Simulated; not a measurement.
## CdS (F-43m): how ε∞ follows the gap

The empty bands of CdS (F-43m) are shifted up rigidly by Δ, and ε∞ is computed for each shift.

Cell: a, b, c = 4.125, 4.125, 4.125 Å (primitive vectors), 2 atoms.

Method: PBE, independent particles, k-mesh 8×8×8 with interpolation inside its cells, Gaussian parameter 0.1 eV.

Launch of the response step: `dft run input.yaml --threads 4 --pin off --max-ram 8192MiB --backend cpu --events-out ev --progress --plain --runs-dir out`. The series took 2.4 min in all, on 4 threads of AMD EPYC (Zen 3), on a shared host.

```
Δ (eV)     ε∞
  0.00  6.509
  0.40      ?
  0.80  5.717
  1.20  5.420
  1.60  5.165
  2.00  4.943
```

With one effective transition at E₀ and fixed dipole strength, ε∞ − 1 = A/(E₀ + Δ), so 1/(ε∞ − 1) is linear in Δ.

Working, on the rows shown:

| x = Δ (eV) | y = 1/(ε∞ − 1) |
| --- | --- |
| 0 | 0.181521 |
| 0.8 | 0.211999 |
| 1.2 | 0.226244 |
| 1.6 | 0.240096 |
| 2 | 0.253614 |

Means: x̄ = 1.12, ȳ = 0.22269. Σ(x − x̄)(y − ȳ) = 0.08538, Σ(x − x̄)² = 2.368. Slope = 0.08538 / 2.368 = 0.03606; intercept = ȳ − slope · x̄ = 0.18231. Turned back into ε∞, the line misses the rows shown by at most 0.024.

**Question.** What does the fit predict for the withheld row, and how well does it do?

**Answer.** At x = 0.4 the line gives y = 0.19673, that is 6.083. The run gave 6.071, so the interpolation is off by 0.012, 0.8 % of the range in the table.

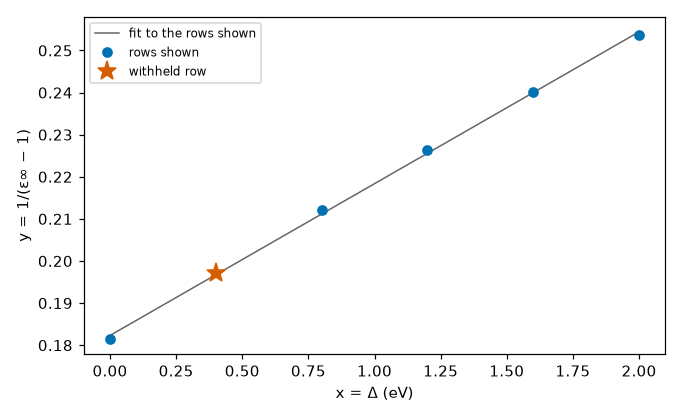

Refitted with all rows, the slope is 0.03596 and the intercept 0.18249. These give E₀ = intercept/slope = 5.1 eV, far above the least direct gap of 1.15 eV: most of the screening comes from transitions well over the edge. Over the first step ε∞ falls by 17 % per eV. Excitons are left out and so are local fields; PBE gaps are as a rule too small. Spin-orbit coupling is left out.

[Logs are printed without paths, hosts, clocks, repeated set-up lines and the standing remarks that a program may print on its own settings, such as how far it seeks lower states.]
